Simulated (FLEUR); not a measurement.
# Ni: which moments are parallel?

Ni, tetragonal, space group I4/mmm (No. 139). Collinear spins, PBE in FLEUR. Arrows show the moments; their direction in space is only a way to draw them. Thin lines mark a cell that repeats in the calculation.

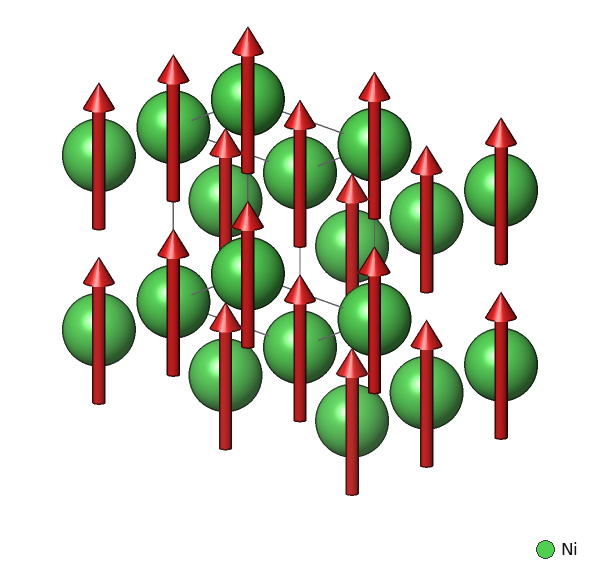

The Ni atoms carry 0.56 μB each, as FLEUR attributes them to the atoms. The cell that ran holds one such atom, so the moments of all Ni atoms are parallel by construction. One run doesn't tell whether another order has a lower energy.

Cost of the run (FLEUR, SCF, PBE, LAPW, spin-polarised, Ni, 1 atom, k-mesh 14×14×14): 89 s of wall time on 4 MPI ranks of Arm Neoverse V2, shared host.
